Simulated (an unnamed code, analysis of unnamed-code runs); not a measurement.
# SrCl2 (Fm-3m): V_Cl, q = 0, part 2 of 2

One charge state (0) of a vacancy in SrCl2 (Fm-3m), run in a cell of 81 host atoms with 1 Cl taken out.

unnamed code; plane-wave PAW DFT, LDA; relaxation and single points of a defect supercell.

So far: Starting point; Relaxing the atoms, LDA.

### 3. Single point on the relaxed structure

Level of this step: plane-wave PAW DFT, LDA; single point of a neutral defect supercell on the structure relaxed with LDA (unnamed code).

This run also reports how far each state near the gap is spread, and the spin density at the nuclei.

q0_M1.point/input.yaml

```yaml
crystal:
  checkpoint: "../q0_M1.relax_smeared.run"
  host: checkpoint
basis:
  ecutwfc: 420
  xc_grid: 2
hamiltonian:
  xc: lda
kpoints:
  mp_grid: { grid: [1, 1, 1] }
magnetization:
  spin_polarized: true
  initial_magnetization: 1
  spin_locking: { lock_magnetization: hard }
scf:
  occupations: { method: fermi_dirac, width: 0.01 }
  max_iter: 80
output:
  forces: true
  eigenvalues: true
  charged_corrections:
    epsilon: 3.02
    static_epsilon: 7.8
    defect_position: [0.25, 0.583333, 0.583333]
  eigenstates: { localisation: true }
  populations: true
  efg: {}
  band_densities: [{ bands: [v1, v1] }, { bands: [c1, c1] }]
  write_density: true
  write_potential: true
  volumetric_format: npy
  elf: true
checkpoint:
  write: "../q0_M1.point.run"
  compress: false
  write_wavefunctions: false
  write_every: 100000
```

Started as:

```sh
dft run input.yaml --threads 4 --pin off --max-ram 7536MiB --backend cpu --events-out ev --progress --plain --runs-dir out
```

Numbers of over 12 decimals in the logs are rounded to 6 here.

The program printed:

```text
[...]
crystal.checkpoint: the structure is that of <dir>, a `relax` run, at its step 4: its result, under lda at a charge of 0 e; 80 atoms read, 0 with a starting moment; no density is read with it (checkpoint.read); crystal.structure_sha256 for this input is
Sr: output.efg is read without spin–orbit coupling, which moves field gradients at and beside such atoms by some per cent and up to a factor of two; PAW files take it under magnetization.noncollinear and magnetization.spin_orbit
[...]
Crystal: 80 atoms, lattice volume = 2124.212 Å³
Basis set: ecut = 420 eV, 41391 PW (Γ), exchange–correlation on 200×200×200 points (8 copies of the dense FFT grid, shifted against one another)
Bands: 401, of which v1, the nominal top of the filled ones, is band 321 counted from 1 (320 counted from 0)
Symmetry: 1 space group operations
[...]
k-points: 1
[...]
Starting moments: Σ|m| = 1 μB on 80 of 80 sites
[...]
SCF iter   1: F=—  HF=-148570.613165 eV  |F-HF|=—  |Δ(HF+E_count)|=         —  Δρ=2.29e-2 (↑2.29e-2 ↓2.29e-2)  dr2=8.82e1  dr2_m=3.01e-2  M=1.000 μB ∫|m|=1.025 μB  β_m=0.30  ethr=3.10e-3  ⟨swp⟩=14.0  Hψ=5638  notcnv=0
[...]
SCF iter   9: F=-148533.970884 eV  HF=-148533.970884 eV  |F-HF|=7.68e-9  |Δ(HF+E_count)|=   7.35e-7  Δρ=8.15e-7 (↑7.07e-7 ↓8.15e-7)  dr2=5.92e-8  dr2_m=4.78e-10  M=1.000 μB ∫|m|=1.022 μB  ethr=1.56e-11  ⟨swp⟩=20.0  Hψ=8446  notcnv=0
SCF 1 converged in 9 iterations: F = -148533.970884 eV  dr2 = 5.92e-8
[...]
SCF converged after 9 iterations
Stability checked in part: among states of this total moment the steps that led to this state did not find it unstable. No probe was made; neither looks for a lower state of another moment (fixed_total_moment; see scf.lower_state_search)
Magnetization: 1.0000 μB (321.0000 up, 320.0000 down)
Absolute magnetization: 1.0210 μB (∫|ρ↑−ρ↓|, with the PAW one-centre terms)
[...]
Per-site moments (μB) at R_I (Å): [(0.000522686, 1.211914), (0.000262914, 1.215225), (0.000107472, 1.214927), [... 77 left out ...]
Free energy (F): -148533.970884 eV
[...]
Internal energy: -148533.970884 eV  (E = F + TS)
E sigma→0 (E₀):  -148533.970884 eV
Fermi energy:    7.977316 (↑ 8.272310, ↓ 5.794115) eV
[...]
--- Forces (eV/Å), atoms counted from 1 ---
  atom   1  Sr    -0.00077496     0.00214998     0.00090869
  atom   2  Cl    -0.00031467    -0.00127712    -0.00370375
  [... 14 atoms left out ...]
  atom  17  Cl    -0.00176338     0.00041031    -0.00108958
  [... 5 atoms left out ...]
  atom  23  Cl    -0.00062851    -0.00208810     0.00292358
  atom  24  Sr    -0.00030179    -0.00105553    -0.00144197
  [... 1 atom left out ...]
  atom  26  Cl    -0.00014131    -0.00209247     0.00015660
  [... 14 atoms left out ...]
  atom  41  Cl    -0.00016020    -0.00181891    -0.00055410
  atom  42  Sr     0.00073389     0.00338623    -0.00079461
  [... 1 atom left out ...]
  atom  44  Cl     0.00205972     0.00443264    -0.00213403
  [... 3 atoms left out ...]
  atom  48  Sr    -0.00228273    -0.00069780     0.00399034
  [... 1 atom left out ...]
  atom  50  Cl     0.00078667    -0.00137204     0.00180278
  atom  51  Sr     0.00155295     0.00075279    -0.00351406
  [... 29 atoms left out ...]
  max |Σ_I F_I| component: 6.94e-6 eV/Å
--- PAW observables at the nuclei: V_zz in 10²¹ V/m², potentials from the cell's mean, atoms counted from 1 ---
  [... 32 lines on atoms farther from the defect left out ...]
  atom  17  Cl V_zz =    +1.019839   η = 0.0407   by run symmetry: allowed
            electrostatic potential = -1775.538729 V   contact ρ = 23904.530278 e/Å³   contact ρ_s (e/Å³): all electrons +0.464406, valence +0.458871
  [... 10 lines on atoms farther from the defect left out ...]
  atom  23  Cl V_zz =    +1.026865   η = 0.0425   by run symmetry: allowed
[...]
atom  24  Sr V_zz =    +2.373138   η = 0.0169   by run symmetry: allowed
[...]
atom  26  Cl V_zz =    +1.017032   η = 0.0418   by run symmetry: allowed
[...]
atom  41  Cl V_zz =    +1.032200   η = 0.0416   by run symmetry: allowed
[...]
atom  42  Sr V_zz =    +2.387701   η = 0.0119   by run symmetry: allowed
[...]
atom  44  Cl V_zz =    +1.034790   η = 0.0366   by run symmetry: allowed
[...]
atom  48  Sr V_zz =    +2.399749   η = 0.0126   by run symmetry: allowed
[...]
atom  50  Cl V_zz =    +1.024727   η = 0.0465   by run symmetry: allowed
[...]
atom  51  Sr V_zz =    +2.379553   η = 0.0040   by run symmetry: allowed
[...]
--- Band table (eV) ---
[...]
--- Löwdin populations: 80 sites ---
  site symbol       q [e]    m [muB]
     0     Sr      8.3743     0.0040
     1     Cl      7.7021     0.0002
  [... 14 atoms left out ...]
    16     Cl      7.7041     0.0086
  [... 5 atoms left out ...]
    22     Cl      7.7041     0.0086
    23     Sr      8.4528     0.1104
  [... 1 atom left out ...]
    25     Cl      7.7041     0.0086
  [... 14 atoms left out ...]
    40     Cl      7.7041     0.0086
    41     Sr      8.4529     0.1106
  [... 1 atom left out ...]
    43     Cl      7.7041     0.0086
  [... 3 atoms left out ...]
    47     Sr      8.4534     0.1112
  [... 1 atom left out ...]
    49     Cl      7.7041     0.0086
    50     Sr      8.4526     0.1102
  [... 29 atoms left out ...]
  spilling = 0.009895 (of n_electrons = 641.000000)
--- Band densities, each state counted as filled ---
  window                                       electrons  max residual (eV)  cut levels
  bands: [v1, v1]                    1.000000 + 1.000000             9.7e-5           0
  bands: [c1, c1]                    1.000000 + 1.000000             2.6e-4           0
```

Run time: 54 s. Hardware: 4 threads of Intel Xeon Platinum 8488C (Sapphire Rapids), shared host; peak memory 4.2 GiB; 3.5 min of CPU time.

States next to the filling edge at the first k-point, on the run's own zero (eigenstates.tsv). The participation number counts the atoms that a state is spread over, of 80; bands count from 0.

```csv
spin,band,energy (eV),occupation,participation,largest share on,share
down,314,3.309,1.00,43.7,Cl22,0.04
down,315,3.309,1.00,44.0,Cl62,0.03
down,316,3.310,1.00,34.5,Cl8,0.05
down,317,3.311,1.00,32.7,Cl52,0.05
down,318,3.311,1.00,31.8,Cl2,0.04
down,319,3.312,1.00,29.1,Cl2,0.04
down,320,8.258,0.00,19.9,Sr48,0.10
down,321,8.929,0.00,62.9,Sr60,0.03
down,322,8.990,0.00,58.7,Sr13,0.04
down,323,8.990,0.00,58.6,Sr78,0.04
down,324,8.999,0.00,59.2,Sr1,0.04
up,315,3.308,1.00,44.2,Cl62,0.03
up,316,3.308,1.00,34.3,Cl77,0.05
up,317,3.309,1.00,33.3,Cl52,0.05
up,318,3.311,1.00,31.5,Cl2,0.04
up,319,3.311,1.00,30.0,Cl2,0.04
up,320,7.697,1.00,11.5,Sr48,0.13
up,321,8.848,0.00,76.3,Sr48,0.02
up,322,8.972,0.00,55.4,Sr24,0.04
up,323,8.972,0.00,53.1,Sr24,0.04
up,324,8.973,0.00,56.2,Sr42,0.04
up,325,8.986,0.00,59.5,Sr13,0.04
```

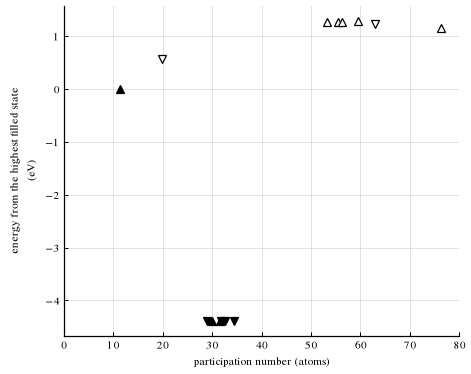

States next to the filling edge at the first k-point: energy against spread. Filled marks are occupied, open marks empty; triangles up and down are the spins.

Under LDA at the zone centre alone, the highest filled state is spin up, spread over 11 of 80 atoms, and the lowest empty one, 0.56 eV above it, is spin down, spread over 20 of 80 atoms.

Valence electrons by atom (Löwdin), nearest atoms first, with the excess over far atoms of the same element, which can also hold differences between inequivalent host sites (the log counts sites from 0):

| atom | distance from the centre (Å) | electrons | excess |
| --- | --- | --- | --- |
| Sr42 | 2.95 | 8.453 | 0.080 |
| Sr48 | 2.95 | 8.453 | 0.081 |
| Sr51 | 2.95 | 8.453 | 0.080 |
| Sr24 | 2.95 | 8.453 | 0.080 |
| Cl44 | 3.34 | 7.704 | 0.002 |
| Cl41 | 3.34 | 7.704 | 0.002 |
| Cl17 | 3.34 | 7.704 | 0.002 |
| Cl50 | 3.34 | 7.704 | 0.002 |

The atoms' spheres hold 0.19 of the 1 μB, none over 0.03 μB.

Isotropic hyperfine couplings from the contact spin densities (Fermi contact term with core polarisation, no dipolar part), the largest:

| atom | isotope | distance from the centre (Å) | contact spin density (e/Å³) | A (MHz) |
| --- | --- | --- | --- | --- |
| Sr48 | 87Sr | 2.95 | 1.33 | -38.2 |
| Sr42 | 87Sr | 2.95 | 1.32 | -37.9 |
| Sr24 | 87Sr | 2.95 | 1.31 | -37.8 |
| Sr51 | 87Sr | 2.95 | 1.31 | -37.7 |
| Cl23 | 35Cl | 3.34 | 0.466 | 30.3 |
| Cl44 | 35Cl | 3.34 | 0.465 | 30.2 |
| Cl41 | 35Cl | 3.34 | 0.465 | 30.2 |
| Cl50 | 35Cl | 3.34 | 0.464 | 30.2 |
| Cl17 | 35Cl | 3.34 | 0.464 | 30.2 |
| Cl26 | 35Cl | 3.34 | 0.464 | 30.2 |

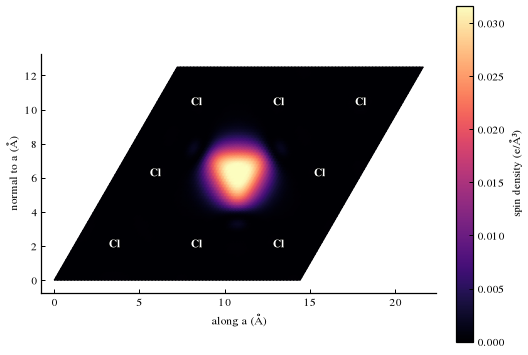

Spin density in the ac plane at fractional y = 0.583, through the centre, with atoms of Cl within 0.45 Å of it.

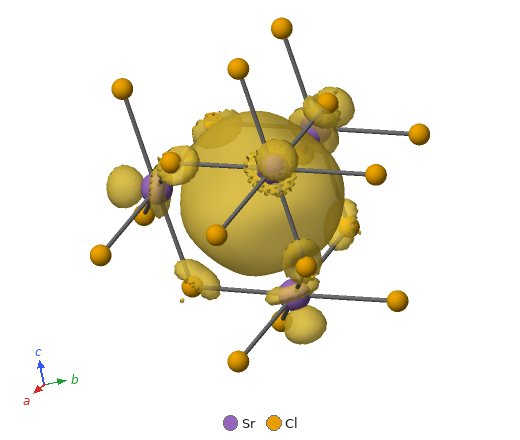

Surface of spin density = 0.0039 e/Å³, which holds about 70 % of the integral of its size. Atoms within 5.5 Å of the centre are drawn.

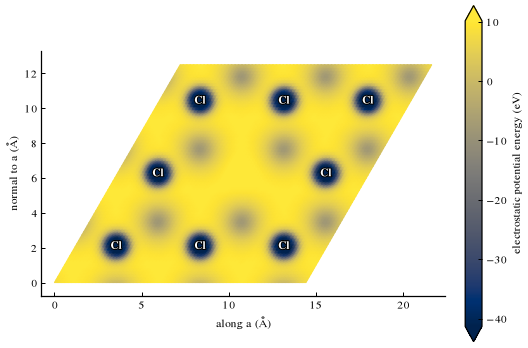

Electrostatic potential energy in the ac plane at fractional y = 0.583, through the centre, with atoms of Cl within 0.45 Å of it. With pseudopotentials it is smooth inside the atoms' cores, unlike the true potential.

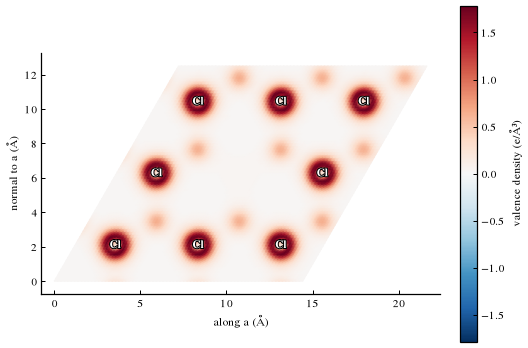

Valence density in the ac plane at fractional y = 0.583, through the centre, with atoms of Cl within 0.45 Å of it. It is the smooth field of the valence electrons, not physical close to the nuclei.

From the caveats of place-levels on the LDA run of this state at the zone centre alone, each cut to its opening words:

- charge 0 (1 μB): its only k-point is the zone centre, where a defect's energies can be off by tenths of an eV or more

### 4. Summary of results

```json
{
 "charge": "0",
 "total moment": "1.00 μB, locked in the input",
 "energy gained in the first finished relaxation of this state as set up": "0.40 eV, from the randomly displaced start",
 "largest displacement from the ideal sites": "0.06 Å",
 "atoms nearest to the centre": "Sr 2.95, Sr 2.95, Sr 2.95, Sr 2.95, Cl 3.34, Cl 3.34, Cl 3.34, Cl 3.34, Cl 3.34, Cl 3.34 Å",
 "highest filled state at the first k-point": "spin up, spread over 11 of 80 atoms",
 "lowest empty state at the first k-point": "0.56 eV above it, spin down, spread over 20 of 80 atoms",
 "largest contact hyperfine coupling": "-38 MHz (87Sr, Sr48)"
}
```

**Reading.** At charge 0 the cell relaxes by 0.40 eV from its start (a figure that depends in part on that start) in its first finished relaxation; after the last one (LDA) atoms stand up to 0.06 Å from the ideal sites; at the first k-point the highest filled state is spread over 11 of 80 atoms and the lowest empty one lies 0.56 eV above it. place-levels (LDA) holds charge 0 at 1 μB. The energy fell by 0.397 eV from the randomly displaced start; against the sites as typed, Cl44 ends farthest off, by 0.06 Å, once the mean shift is taken out. Keep in mind: LDA makes the gap too small and tends to spread out bound carriers.

[Logs are printed without paths, hosts, clocks, repeated set-up lines and the standing remarks that a program may print on its own settings, such as how far it seeks lower states.]

[Hosts, paths, dates, database ids (printed as entryN), source tags and the programs' standing remarks are cut or masked in the printed files.]

[A defect's name tells the site on which it was built; relaxed atoms can leave that site.]

[For some hosts the program warned that the k-mesh of the response run may be too coarse for force constants and the static dielectric constant; such warnings are not shown here.]
